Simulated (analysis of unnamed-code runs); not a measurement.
# Gap states of F_O–Tl_H in a monolayer of AlHO₂

A pair of F on an O site and Tl on an H site (F_O–Tl_H) in a single layer of AlHO₂, cut from the Cmc2₁ crystal, in a cell of 96 atoms before the defect (PBE). Dots mark filled levels, one electron each.

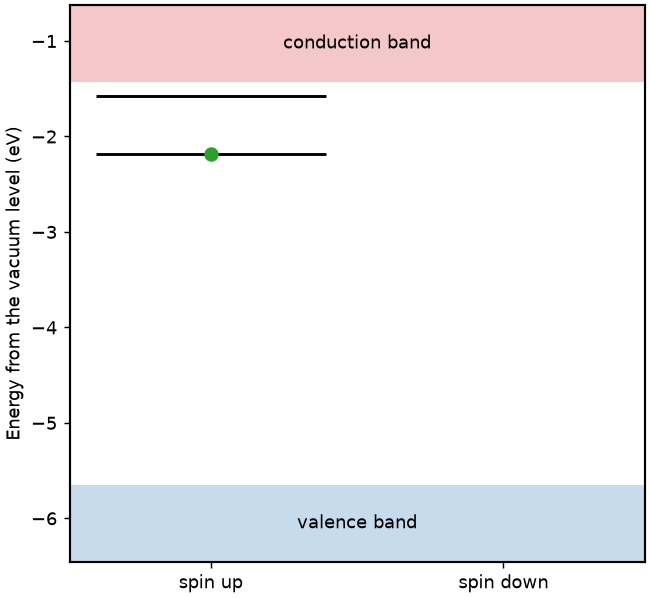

The host's gap runs from 5.65 to 1.43 eV below the vacuum, so it is 4.23 eV wide. PBE makes the gap too small as a rule. More than 0.15 eV from its edges the defect has one filled level, 3.47 eV (spin up) above the valence edge, and one empty one, 4.08 eV (spin up) above the valence edge. With a total moment of 1 μB the two spins have different levels. Two more levels (two empty) lie closer to the band edges and are left out, since in such a cell they can't be told from the host's. The layer was cut from the bulk crystal; whether it can stand alone isn't tested. These are one-particle levels of the neutral defect at the zone centre; they show where charge could go, not at which Fermi level the charge changes.

Unless a measurement is named, the values are calculated.

Measured cost of this study's runs, whether or not they are used above (cutoff 420 eV), all on 1 × NVIDIA GB200 (shared by up to 2 runs) with 32 threads of Arm Neoverse V2, shared host:

| run | level | formula | atoms | charge | k-mesh | runs | wall time |
| --- | --- | --- | --- | --- | --- | --- | --- |
| cell relaxation | PBE | AlHO2 | 8 | 0 | 11×9×1 | 1 | 12 s |
| SCF | PBE | AlHO2 | 96 | 0 | 1×1×1 | 1 | 1.5 s |
| relaxation of atoms | PBE | AlHO2 | 96 | 0 | 1×1×1 | 1 | 4 s |
| SCF and bands | PBE | AlHO2 | 8 | 0 | 4×3×1 | 1 | 2.3 s |
| relaxation of atoms | PBE, spin-polarised | Al24TlH23O47F | 96 | 0 | 1×1×1 | 2 | 21 to 76 s each |
| relaxation of atoms | PBE | Al24TlH23O47F | 96 | +1 | 1×1×1 | 1 | 20 s |
| relaxation of atoms | PBE | Al24TlH23O47F | 96 | -1 | 1×1×1 | 1 | 31 s |
| SCF and DOS | PBE, spin-polarised | Al24TlH23O47F | 96 | 0 | 1×1×1 | 1 | 7.5 s |
| SCF | PBE, spin-polarised | Al24TlH23O47F | 96 | 0 | 1×1×1 | 1 | 7.4 s |
| SCF and DOS | PBE | Al24TlH23O47F | 96 | +1 | 1×1×1 | 1 | 5 s |
